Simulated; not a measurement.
**V_K-H (0) in a 54-atom cell of K2TiF6 (P-3m1)**

Aim: the structure, spin and electronic states of V_K-H in K2TiF6 (P-3m1) with charge 0. The model is a cell of 54 host atoms with 1 K taken out and 1 H put in.

Main program and level: unnamed code; plane-wave PAW DFT, PBEsol; relaxation and single points of a defect supercell.

## Step 1: The structure

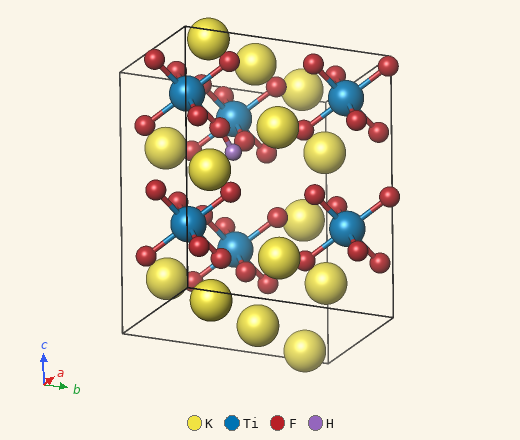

Start, viewed slightly off an axis; potassium yellow, titanium blue, fluorine red, hydrogen purple. Some periodic images of atoms are drawn too.

The cell holds 54 atoms: 11 K, 6 Ti, 36 F and 1 H. Its edges and angles: a = 9.892 Å, b = 9.892 Å, c = 9.271 Å, α = 90.0°, β = 90.0°, γ = 120.0°. It derives from K2TiF6 (space group P-3m1). Nearest the centre at fractional (0.667, 0.667, 0.650): H54 at 1.78 Å, F41 at 2.81 Å, F44 at 2.81 Å, F37 at 2.81 Å, F49 at 2.88 Å, F47 at 2.88 Å, F51 at 2.88 Å, F50 at 2.88 Å.

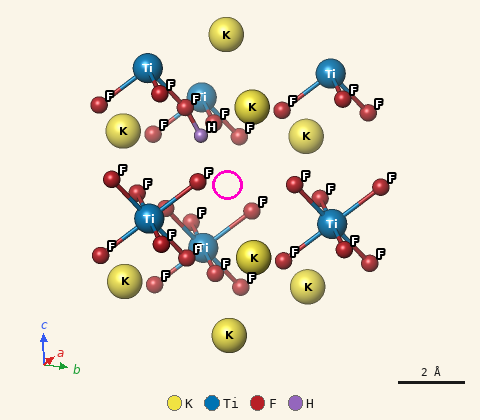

The atoms within 5 Å of the centre. A ring marks the centre wherever it is empty.

The host's dielectric constants go in as inputs: (2.35, 2.35, 2.30) for the electrons alone, (9.46, 9.46, 10.69) with the ions, from a response run on this crystal (DFPT, PBEsol) at that run's own cell.

The cell's shortest repeat is 9.3 Å.

The run is spin-polarised, with the moment locked to 2 μB.

## Step 2: Geometry, PBEsol

Each atom starts 0.05 Å or so off its site in a random direction: a symmetric start keeps its symmetry, and would miss off-centre moves and Jahn–Teller distortions. Forces are taken at one point at (¼, ¼, ¼). The moment is locked at 2 μB to get this spin state; other moments, where tried, are runs of their own.

Input file q0_M2.relax/input.yaml:

```yaml
crystal:
  lattice:
    - [8.56710139, 4.94621829, 0.0]
    - [-8.56710139, 4.94621829, 0.0]
    - [0.0, 0.0, 9.27079575]
  atoms:
    - { symbol: K, position: [0.0, 0.66666667, 0.34990606] }
    - { symbol: K, position: [0.33333333, 0.33333333, 0.34990606] }
    - { symbol: K, position: [0.66666667, 0.0, 0.34990606] }
    - { symbol: K, position: [0.0, 0.33333333, 0.15009394] }
    - { symbol: K, position: [0.33333333, 0.0, 0.15009394] }
    - { symbol: K, position: [0.66666667, 0.66666667, 0.15009394] }
    - { symbol: Ti, position: [0.0, 0.0, 0.0] }
    - { symbol: Ti, position: [0.33333333, 0.66666667, 0.0] }
    - { symbol: Ti, position: [0.66666667, 0.33333333, 0.0] }
    - { symbol: F, position: [0.15707123, 0.0, 0.38727706] }
    - { symbol: F, position: [0.49040457, 0.66666667, 0.38727706] }
    - { symbol: F, position: [0.8237379, 0.33333333, 0.38727706] }
    - { symbol: F, position: [0.0, 0.15707123, 0.38727706] }
    - { symbol: F, position: [0.33333333, 0.8237379, 0.38727706] }
    - { symbol: F, position: [0.66666667, 0.49040457, 0.38727706] }
    - { symbol: F, position: [0.1762621, 0.50959543, 0.38727706] }
    - { symbol: F, position: [0.50959543, 0.1762621, 0.38727706] }
    - { symbol: F, position: [0.84292877, 0.84292877, 0.38727706] }
    - { symbol: F, position: [0.15707123, 0.15707123, 0.11272294] }
    - { symbol: F, position: [0.49040457, 0.8237379, 0.11272294] }
    - { symbol: F, position: [0.8237379, 0.49040457, 0.11272294] }
    - { symbol: F, position: [0.1762621, 0.66666667, 0.11272294] }
    - { symbol: F, position: [0.50959543, 0.33333333, 0.11272294] }
    - { symbol: F, position: [0.84292877, 0.0, 0.11272294] }
    - { symbol: F, position: [0.0, 0.84292877, 0.11272294] }
    - { symbol: F, position: [0.33333333, 0.50959543, 0.11272294] }
    - { symbol: F, position: [0.66666667, 0.1762621, 0.11272294] }
    - { symbol: K, position: [0.0, 0.66666667, 0.84990606] }
    - { symbol: K, position: [0.33333333, 0.33333333, 0.84990606] }
    - { symbol: K, position: [0.66666667, 0.0, 0.84990606] }
    - { symbol: K, position: [0.0, 0.33333333, 0.65009394] }
    - { symbol: K, position: [0.33333333, 0.0, 0.65009394] }
    - { symbol: Ti, position: [0.0, 0.0, 0.5] }
    - { symbol: Ti, position: [0.33333333, 0.66666667, 0.5] }
    - { symbol: Ti, position: [0.66666667, 0.33333333, 0.5] }
    - { symbol: F, position: [0.15707123, 0.0, 0.88727706] }
    - { symbol: F, position: [0.49040457, 0.66666667, 0.88727706] }
    - { symbol: F, position: [0.8237379, 0.33333333, 0.88727706] }
    - { symbol: F, position: [0.0, 0.15707123, 0.88727706] }
    - { symbol: F, position: [0.33333333, 0.8237379, 0.88727706] }
    - { symbol: F, position: [0.66666667, 0.49040457, 0.88727706] }
    - { symbol: F, position: [0.1762621, 0.50959543, 0.88727706] }
    - { symbol: F, position: [0.50959543, 0.1762621, 0.88727706] }
    - { symbol: F, position: [0.84292877, 0.84292877, 0.88727706] }
    - { symbol: F, position: [0.15707123, 0.15707123, 0.61272294] }
    - { symbol: F, position: [0.49040457, 0.8237379, 0.61272294] }
    - { symbol: F, position: [0.8237379, 0.49040457, 0.61272294] }
    - { symbol: F, position: [0.1762621, 0.66666667, 0.61272294] }
    - { symbol: F, position: [0.50959543, 0.33333333, 0.61272294] }
    - { symbol: F, position: [0.84292877, 0.0, 0.61272294] }
    - { symbol: F, position: [0.0, 0.84292877, 0.61272294] }
    - { symbol: F, position: [0.33333333, 0.50959543, 0.61272294] }
    - { symbol: F, position: [0.66666667, 0.1762621, 0.61272294] }
    - { symbol: H, position: [0.666667, 0.555108, 0.801016] }
  host:
    repeats: [1, 1, 2]
    atoms:
      - { symbol: K, position: [0.0, 0.66666667, 0.69981213] }
      - { symbol: K, position: [0.33333333, 0.33333333, 0.69981213] }
      # ... 25 more atoms of the perfect host
basis:
  ecutwfc: 420
  xc_grid: 2
hamiltonian:
  xc: pbesol
kpoints:
  mp_grid: { grid: [1, 1, 1], shift: [0.25, 0.25, 0.25] }
magnetization:
  spin_polarized: true
  initial_magnetization: 2
  spin_locking: { lock_magnetization: hard }
scf:
  occupations: { method: fixed }
  max_iter: 80
output:
  forces: true
  charged_corrections:
    epsilon: [2.35, 2.35, 2.3]
    static_epsilon: [9.46, 9.46, 10.69]
    defect_position: [0.666667, 0.666667, 0.650094]
relax:
  f_tol: 0.02
  max_steps: 80
  random_displacement: { amplitude: 0.05, seed: 3628 }
checkpoint:
  write: "../q0_M2.relax.run"
  compress: false
  write_wavefunctions: true
  write_every: 100000
```

Launch:

```sh
dft run input.yaml --threads 4 --pin off --max-ram 7536MiB --backend cpu --events-out ev --progress --plain --runs-dir out
```

Numbers of over 12 decimals in the logs are rounded to 6 here.

Output:

```text
[... repeated set-up lines and file paths are left out, and long positions are rounded to six places ...]
Engine: dft, aarch64-unknown-linux-gnu
Pseudopotentials: kind: paw
Pseudopotential: K, paw, valence charge 9, recommended cutoff 420 eV (normal), K.paw
Pseudopotential: Ti, paw, valence charge 12, recommended cutoff 420 eV (normal), Ti.paw
Pseudopotential: F, paw, valence charge 7, recommended cutoff 420 eV (normal), F.paw
Pseudopotential: H, paw, valence charge 1, recommended cutoff 420 eV (normal), H.paw
Functional definition: PBEsol
  exchange = pbesol_x
  correlation = pbesol_c
Crystal: 54 atoms, lattice volume = 785.695 Å³
Basis set: ecut = 420 eV, 15427 PW (Γ), exchange–correlation on 144×144×128 points (8 copies of the dense FFT grid, shifted against one another)
Bands: 267, of which v1, the nominal top of the filled ones, is band 212 counted from 1 (211 counted from 0)
Symmetry: 1 space group operations
k-points: 1
Non-local potential: K, projectors of the file, l = 0: 3, l = 1: 2, l = 2: 2
Non-local potential: Ti, projectors of the file, l = 0: 3, l = 1: 2, l = 2: 3, l = 3: 1
Non-local potential: F, projectors of the file, l = 0: 2, l = 1: 2, l = 2: 1
Non-local potential: H, projectors of the file, l = 0: 2, l = 1: 1
PAW form: soft (Blöchl's): semilocal exchange-correlation on the pseudo side does not see the compensation charge
PAW frozen core: K, regenerated for the run's functional, and the local potential with it (the file was generated under x = pbe(κ = 0.804, μ = 0.219515), c = pbe(β = 0.066725))
PAW frozen core: Ti, regenerated for the run's functional, and the local potential with it (the file was generated under x = pbe(κ = 0.804, μ = 0.219515), c = pbe(β = 0.066725))
PAW frozen core: F, regenerated for the run's functional, and the local potential with it (the file was generated under x = pbe(κ = 0.804, μ = 0.219515), c = pbe(β = 0.066725))
PAW one-centre angular grid: K, 110 points (default); XC on 64 Gauss nodes
PAW one-centre angular grid: Ti, 590 points (default); XC on 64 Gauss nodes
PAW one-centre angular grid: F, 110 points (default); XC on 64 Gauss nodes
PAW one-centre angular grid: H, 110 points (default); XC on 64 Gauss nodes
Initial density: superposition of atomic densities (chi_scale 0.1, normalization cell, long waves kept (reshape's long-wave potential 0.40 eV rms))
Starting moments: Σ|m| = 2 μB on 54 of 54 sites
Initial wavefunctions: pseudopotential atomic-orbital guess
Functional: x = pbesol(κ = 0.804, μ = 0.123457), c = pbesol(β = 0.046)
SCF iter   1: F=—  HF=-60464.352629 eV  |F-HF|=—  |Δ(HF+E_count)|=         —  Δρ=8.35e-2 (↑8.35e-2 ↓8.28e-2)  dr2=2.44e2  dr2_m=8.80e-1  M=2.000 μB ∫|m|=2.103 μB  β_m=0.30  ethr=3.10e-3  ⟨swp⟩=4.0  Hψ=1760  notcnv=0  defer=92
preconditioner: auto → Resta (q_TF=auto, 2.462 Å⁻¹)  ε∞=4.6  [insulator: Δε(μ)=0.025 eV  Ē_g=13.178 eV  n_scr=198 (ndim 8)  ℏωp=24.9 eV  f_vac=0.021  ε∞_Penn≈4.6]
spin=Collinear: Resta preconditioning applied to the charge; magnetization (m = ρ↑ − ρ↓) channel mixes plain (no charge-response kernel on spin).
SCF iter   2: F=—  HF=-60428.097892 eV  |F-HF|=—  |Δ(HF+E_count)|=    3.63e1  Δρ=2.92e-2 (↑2.80e-2 ↓2.92e-2)  dr2=3.58e1  dr2_m=9.55e-1  M=2.000 μB ∫|m|=2.115 μB  β_m=0.30  ethr=3.10e-3  ⟨swp⟩=4.0  Hψ=1052  notcnv=0  defer=96
SCF iter   3: F=—  HF=-60423.356192 eV  |F-HF|=—  |Δ(HF+E_count)|=    4.74e0  Δρ=2.32e-2 (↑2.32e-2 ↓2.01e-2)  dr2=2.12e1  dr2_m=7.58e-1  M=2.000 μB ∫|m|=2.134 μB  β_m=0.39  ethr=3.10e-3  ⟨swp⟩=4.0  Hψ=1012  notcnv=0  defer=96
SCF iter   4: F=—  HF=-60420.565032 eV  |F-HF|=—  |Δ(HF+E_count)|=    2.79e0  Δρ=2.48e-2 (↑2.48e-2 ↓2.46e-2)  dr2=2.11e1  dr2_m=1.66e0  M=2.000 μB ∫|m|=2.173 μB  β_m=0.45  ethr=3.10e-3  ⟨swp⟩=2.0  Hψ=974  notcnv=0  defer=97
SCF iter   5: F=—  HF=-60420.223169 eV  |F-HF|=—  |Δ(HF+E_count)|=   3.42e-1  Δρ=2.93e-2 (↑2.88e-2 ↓2.93e-2)  dr2=2.55e1  dr2_m=1.95e0  M=2.000 μB ∫|m|=2.221 μB  β_m=0.36  ethr=3.10e-3  ⟨swp⟩=3.5  Hψ=1454  notcnv=0  defer=98
SCF iter   6: F=—  HF=-60418.013936 eV  |F-HF|=—  |Δ(HF+E_count)|=    2.21e0  Δρ=2.25e-2 (↑2.25e-2 ↓2.13e-2)  dr2=1.41e1  dr2_m=1.47e0  M=2.000 μB ∫|m|=2.209 μB  β_m=0.44  ethr=3.10e-3  ⟨swp⟩=2.5  Hψ=589  notcnv=0  defer=95
SCF iter   7: F=—  HF=-60417.193613 eV  |F-HF|=—  |Δ(HF+E_count)|=   8.20e-1  Δρ=2.38e-2 (↑2.38e-2 ↓1.48e-2)  dr2=1.16e1  dr2_m=1.29e0  M=2.000 μB ∫|m|=2.189 μB  β_m=0.54  ethr=3.10e-3  ⟨swp⟩=2.0  Hψ=454  notcnv=0  defer=106
SCF iter   8: F=—  HF=-60417.291907 eV  |F-HF|=—  |Δ(HF+E_count)|=   9.83e-2  Δρ=1.72e-2 (↑1.66e-2 ↓1.72e-2)  dr2=7.37e0  dr2_m=8.97e-1  M=2.000 μB ∫|m|=2.172 μB  β_m=0.49  ethr=2.75e-3  ⟨swp⟩=3.0  Hψ=602  notcnv=0  defer=99
SCF iter   9: F=—  HF=-60417.361091 eV  |F-HF|=—  |Δ(HF+E_count)|=   6.92e-2  Δρ=2.46e-2 (↑2.46e-2 ↓1.68e-2)  dr2=1.30e1  dr2_m=1.40e0  M=2.000 μB ∫|m|=2.196 μB  β_m=0.36  ethr=1.74e-3  ⟨swp⟩=2.5  Hψ=1035  notcnv=0  defer=101
SCF iter  10: F=—  HF=-60416.806345 eV  |F-HF|=—  |Δ(HF+E_count)|=   5.55e-1  Δρ=1.09e-2 (↑1.09e-2 ↓8.75e-3)  dr2=2.12e0  dr2_m=3.34e-1  M=2.000 μB ∫|m|=2.111 μB  β_m=0.47  ethr=1.74e-3  ⟨swp⟩=2.5  Hψ=529  notcnv=0  defer=105
SCF iter  11: F=—  HF=-60416.794707 eV  |F-HF|=—  |Δ(HF+E_count)|=   1.16e-2  Δρ=2.20e-2 (↑2.20e-2 ↓1.14e-2)  dr2=8.75e0  dr2_m=1.04e0  M=2.000 μB ∫|m|=2.150 μB  β_m=0.38  ethr=4.99e-4  ⟨swp⟩=2.5  Hψ=916  notcnv=0  defer=97  recentre
SCF iter  12: F=—  HF=-60416.845492 eV  |F-HF|=—  |Δ(HF+E_count)|=   5.08e-2  Δρ=1.79e-2 (↑1.12e-2 ↓1.79e-2)  dr2=4.19e0  dr2_m=7.63e-1  M=2.000 μB ∫|m|=2.174 μB  β_m=0.28  ethr=4.99e-4  ⟨swp⟩=4.5  Hψ=1244  notcnv=0  defer=100
SCF iter  13: F=—  HF=-60416.933264 eV  |F-HF|=—  |Δ(HF+E_count)|=   8.78e-2  Δρ=2.16e-2 (↑2.16e-2 ↓1.53e-2)  dr2=1.07e1  dr2_m=1.13e0  M=2.000 μB ∫|m|=2.192 μB  β_m=0.22  ethr=4.99e-4  ⟨swp⟩=3.5  Hψ=450  notcnv=0  defer=105  recentre
SCF iter  14: F=—  HF=-60416.784222 eV  |F-HF|=—  |Δ(HF+E_count)|=   1.49e-1  Δρ=1.11e-2 (↑1.11e-2 ↓8.58e-3)  dr2=2.72e0  dr2_m=3.37e-1  M=2.000 μB ∫|m|=2.114 μB  β_m=0.17  ethr=4.99e-4  ⟨swp⟩=4.0  Hψ=935  notcnv=0  defer=100
SCF iter  15: F=—  HF=-60416.719255 eV  |F-HF|=—  |Δ(HF+E_count)|=   6.50e-2  Δρ=8.80e-3 (↑8.80e-3 ↓5.24e-3)  dr2=1.48e0  dr2_m=1.88e-1  M=2.000 μB ∫|m|=2.095 μB  β_m=0.13  ethr=4.99e-4  ⟨swp⟩=1.5  Hψ=519  notcnv=0  defer=100
SCF iter  16: F=—  HF=-60416.689847 eV  |F-HF|=—  |Δ(HF+E_count)|=   2.94e-2  Δρ=8.62e-3 (↑5.49e-3 ↓8.62e-3)  dr2=1.34e0  dr2_m=1.73e-1  M=2.000 μB ∫|m|=2.095 μB  β_m=0.15  ethr=3.48e-4  ⟨swp⟩=2.0  Hψ=456  notcnv=0  defer=105
[...]
SCF iter  15: F=—  HF=-60419.320420 eV  |F-HF|=—  |Δ(HF+E_count)|=   6.90e-9  Δρ=5.98e-6 (↑5.98e-6 ↓5.41e-6)  dr2=7.79e-7  dr2_m=8.57e-8  M=2.000 μB ∫|m|=2.086 μB  β_m=0.10  ethr=5.19e-10  ⟨swp⟩=2.0  Hψ=500  notcnv=0  defer=88
SCF iter  16: F=—  HF=-60419.320420 eV  |F-HF|=—  |Δ(HF+E_count)|=   1.78e-8  Δρ=8.67e-6 (↑8.67e-6 ↓2.76e-6)  dr2=1.19e-6  dr2_m=1.34e-7  M=2.000 μB ∫|m|=2.086 μB  β_m=0.11  ethr=1.84e-10  ⟨swp⟩=2.0  Hψ=469  notcnv=0  defer=88
SCF iter  17: F=—  HF=-60419.320420 eV  |F-HF|=—  |Δ(HF+E_count)|=   2.12e-8  Δρ=7.82e-6 (↑7.82e-6 ↓2.65e-6)  dr2=1.06e-6  dr2_m=9.85e-8  M=2.000 μB ∫|m|=2.086 μB  β_m=0.11  ethr=1.84e-10  ⟨swp⟩=1.5  Hψ=447  notcnv=0  defer=88
SCF iter  18: F=—  HF=-60419.320420 eV  |F-HF|=—  |Δ(HF+E_count)|=   4.95e-9  Δρ=5.48e-6 (↑5.48e-6 ↓2.07e-6)  dr2=4.75e-7  dr2_m=5.21e-8  M=2.000 μB ∫|m|=2.086 μB  β_m=0.12  ethr=1.84e-10  ⟨swp⟩=1.0  Hψ=446  notcnv=0  defer=88
SCF iter  19: F=—  HF=-60419.320420 eV  |F-HF|=—  |Δ(HF+E_count)|=   4.29e-9  Δρ=3.10e-6 (↑3.10e-6 ↓2.32e-6)  dr2=1.78e-7  dr2_m=2.01e-8  M=2.000 μB ∫|m|=2.086 μB  β_m=0.13  ethr=1.12e-10  ⟨swp⟩=1.5  Hψ=457  notcnv=0  defer=88
SCF iter  20: F=—  HF=-60419.320420 eV  |F-HF|=—  |Δ(HF+E_count)|=   1.34e-8  Δρ=3.94e-6 (↑3.94e-6 ↓1.57e-6)  dr2=2.44e-7  dr2_m=2.69e-8  M=2.000 μB ∫|m|=2.086 μB  β_m=0.12  ethr=4.19e-11  ⟨swp⟩=2.0  Hψ=626  notcnv=0  defer=88
iter 21 did not close the SCF: its close was put off for a magnetic moment that had not settled (scf_convergence_deferred on its scf_iter line)
SCF iter  21: F=-60419.320420 eV  HF=-60419.320420 eV  |F-HF|=4.09e-8  |Δ(HF+E_count)|=   1.72e-9  Δρ=2.06e-6 (↑2.06e-6 ↓1.25e-6)  dr2=6.53e-8  dr2_m=6.12e-9  M=2.000 μB ∫|m|=2.086 μB  β_m=0.12  ethr=2.36e-11  ⟨swp⟩=2.0  Hψ=1180  notcnv=0
SCF iter  22: F=—  HF=-60419.320420 eV  |F-HF|=—  |Δ(HF+E_count)|=   3.44e-9  Δρ=9.15e-6 (↑9.15e-6 ↓8.51e-7)  dr2=1.27e-6  dr2_m=1.51e-7  M=2.000 μB ∫|m|=2.086 μB  β_m=0.08  ethr=1.54e-11  ⟨swp⟩=1.0  Hψ=446  notcnv=0  defer=88  recentre
iter 23 did not close the SCF: its close was put off for a magnetic moment that had not settled (scf_convergence_deferred on its scf_iter line)
SCF iter  23: F=-60419.320420 eV  HF=-60419.320420 eV  |F-HF|=2.04e-8  |Δ(HF+E_count)|=  4.00e-10  Δρ=1.45e-6 (↑1.45e-6 ↓9.20e-7)  dr2=3.20e-8  dr2_m=2.74e-9  M=2.000 μB ∫|m|=2.086 μB  β_m=0.13  ethr=1.54e-11  ⟨swp⟩=2.0  Hψ=1117  notcnv=0
iter 24 did not close the SCF: its close was put off for a magnetic moment that had not settled (scf_convergence_deferred on its scf_iter line)
SCF iter  24: F=-60419.320420 eV  HF=-60419.320420 eV  |F-HF|=1.40e-8  |Δ(HF+E_count)|=  7.71e-10  Δρ=1.21e-6 (↑1.21e-6 ↓6.79e-7)  dr2=2.10e-8  dr2_m=2.16e-9  M=2.000 μB ∫|m|=2.086 μB  β_m=0.20  ethr=7.54e-12  ⟨swp⟩=2.0  Hψ=1059  notcnv=0
iter 25 did not close the SCF: its close was put off for a magnetic moment that had not settled (scf_convergence_deferred on its scf_iter line)
SCF iter  25: F=-60419.320420 eV  HF=-60419.320420 eV  |F-HF|=2.59e-8  |Δ(HF+E_count)|=  4.87e-10  Δρ=1.48e-6 (↑1.48e-6 ↓6.39e-7)  dr2=3.24e-8  dr2_m=4.27e-9  M=2.000 μB ∫|m|=2.086 μB  β_m=0.16  ethr=4.95e-12  ⟨swp⟩=1.5  Hψ=1245  notcnv=0
SCF iter  26: F=—  HF=-60419.320420 eV  |F-HF|=—  |Δ(HF+E_count)|=   1.72e-9  Δρ=3.02e-6 (↑3.02e-6 ↓5.93e-7)  dr2=1.59e-7  dr2_m=1.66e-8  M=2.000 μB ∫|m|=2.086 μB  β_m=0.11  ethr=4.95e-12  ⟨swp⟩=2.0  Hψ=564  notcnv=0  defer=88  recentre
SCF iter  27: F=-60419.320420 eV  HF=-60419.320420 eV  |F-HF|=2.56e-9  |Δ(HF+E_count)|=   1.37e-9  Δρ=5.20e-7 (↑5.20e-7 ↓2.66e-7)  dr2=3.97e-9  dr2_m=4.62e-10  M=2.000 μB ∫|m|=2.086 μB  ethr=4.95e-12  ⟨swp⟩=2.0  Hψ=1059  notcnv=0
SCF 20 converged in 27 iterations: F = -60419.320420 eV  dr2 = 3.97e-9
relax step  20: F+E_penalty+E_count = -60419.32042042 eV  Δ(F+E_penalty+E_count) = -1.735e-4 eV  max|allowed force component| = 9.948e-3 eV/Å  Δτ_max = 0.0044 Å  (27 SCF iters, accepted)
NSCF: frozen V_eff on 1 k-points
the band table was solved once a step of the walk had ended and its energy, with any forces and stress, was formed, with the checks that follow a solve (2234 applications of the Hamiltonian). They found nothing against the state; [...]
SCF converged after 27 iterations
Stability checked in part: among states of this total moment the steps that led to this state did not find it unstable. No probe was made; neither looks for a lower state of another moment (fixed_total_moment; see scf.lower_state_search)
Magnetization: 2.0000 μB (213.0000 up, 211.0000 down)
Absolute magnetization: 2.0767 μB (∫|ρ↑−ρ↓|, with the PAW one-centre terms)
Spin contamination: 0.0017 ħ² per cell (⟨S²⟩ above its minimum at these occupations)
Per-site moments (μB) at R_I (Å): [(-0.000225847, 1.128892), (-0.000160091, 1.128526), (-0.000129063, 1.145364), [... 51 left out ...]
Free energy (F): -60419.320420 eV
Harris-Foulkes:  -60419.320420 eV  (|F-HF|=2.56e-9)
Internal energy: -60419.320420 eV  (E = F + TS)
E sigma→0 (E₀):  -60419.320420 eV
Fermi energy:    3.800524 (↑ 6.329208, ↓ 1.234869) eV
--- Per-component energies (eV) ---
  E_band       = -4081.170357
  E_kinetic    = 11850.361907
  E_local      = -37140.022245  (includes V_loc(G=0)·N_el)
  E_nonlocal   = 2826.280280
  E_hartree    = 14130.407505
  E_xc         = -4892.966793
  E_vxc        = -6197.478102  (∫ρ·V_xc dr)
  E_paw        = -21464.287563  (= ΣΔE_a)
  E_vpaw       = -3681.199393  (= ΣTr[D̂ρ^β])
  E_aug_tail   = 0.072273  (compensation charges beyond the density's cutoff)
  E_ewald      = -25732.716761
  E_core_change = 3.550978  (= ΣΔE_core)
  E_smearing   = -0.000000  (= −TS)
  E_closure    = 0.000000  (closes the sum)
  Σ components = -60419.320420   (vs F -60419.320420, Δ=0.00e0)
--- Forces (eV/Å), atoms counted from 1 ---
  atom   1  K     -0.00073959     0.00081943     0.00066763
  atom   2  K     -0.00040879     0.00017018     0.00027531
  [... 34 atoms left out ...]
  atom  37  F     -0.00339797    -0.00015162     0.00488177
  [... 3 atoms left out ...]
  atom  41  F      0.00043767    -0.00159017    -0.00304893
  [... 2 atoms left out ...]
  atom  44  F      0.00094258    -0.00028054     0.00152086
  [... 1 atom left out ...]
  atom  46  F     -0.00025705    -0.00090201    -0.00180744
  atom  47  F      0.00039667     0.00011398    -0.00130703
  [... 1 atom left out ...]
  atom  49  F      0.00403827    -0.00173853    -0.00861445
  atom  50  F      0.00126310    -0.00009286    -0.00165963
  atom  51  F     -0.00173721     0.00009549    -0.00048404
  atom  52  F     -0.00031252     0.00061509     0.00004832
  [... 1 atom left out ...]
  atom  54  H     -0.00525782     0.00517796     0.00792961
  max |Σ_I F_I| component: 2.80e-5 eV/Å
--- Band table (eV) ---
  k-point 0 ↑: bands = ["-53.4516", "-53.4412", "-53.3955", "-53.3869", [... 259 left out ...] "12.8056", "12.8387", "12.8518", "12.8930"]
  k-point 0 ↓: bands = ["-53.3584", "-53.3389", "-53.2636", "-53.2573", [... 259 left out ...] "12.8148", "12.8484", "12.8591", "12.9006"]
--- Relaxed structure (20 steps of the walk, 19 accepted, 0 SCFs on fresh bases) ---
  F+E_penalty+E_count = -60419.32042042 eV   max|allowed force component| = 9.948e-3 eV/Å
  atoms:
    - { symbol: K, position: [0.005068, 0.675792, 0.356379] }
    - { symbol: K, position: [0.338091, 0.340016, 0.348952] }
    [... 34 atoms left out ...]
    - { symbol: F, position: [0.486257, 0.667084, 0.904853] }
    [... 3 atoms left out ...]
    - { symbol: F, position: [0.661433, 0.475376, 0.848138] }
    [... 2 atoms left out ...]
    - { symbol: F, position: [0.842532, 0.841532, 0.900553] }
    [... 1 atom left out ...]
    - { symbol: F, position: [0.492961, 0.831859, 0.610434] }
    - { symbol: F, position: [0.847704, 0.489493, 0.598860] }
    [... 1 atom left out ...]
    - { symbol: F, position: [0.543185, 0.363695, 0.634631] }
    - { symbol: F, position: [0.856687, 0.015263, 0.616479] }
    - { symbol: F, position: [0.018107, 0.851992, 0.611537] }
    - { symbol: F, position: [0.322861, 0.504618, 0.619508] }
    [... 1 atom left out ...]
    - { symbol: H, position: [0.609694, 0.423638, 0.739387] }
```

Elapsed: 27 min, on 4 threads of Arm Neoverse V1, shared host; peak memory 2.5 GiB; 1.8 h of CPU time.

(Continued in part 2 of 2.)

[Logs are printed without paths, hosts, clocks, repeated set-up lines and the standing remarks that a program may print on its own settings, such as how far it seeks lower states.]

[Hosts, paths, dates, database ids (printed as entryN), source tags and the programs' standing remarks are cut or masked in the printed files.]

[A defect's name tells the site on which it was built; relaxed atoms can leave that site.]

[For some hosts the program warned that the k-mesh of the response run may be too coarse for force constants and the static dielectric constant; such warnings are not shown here.]
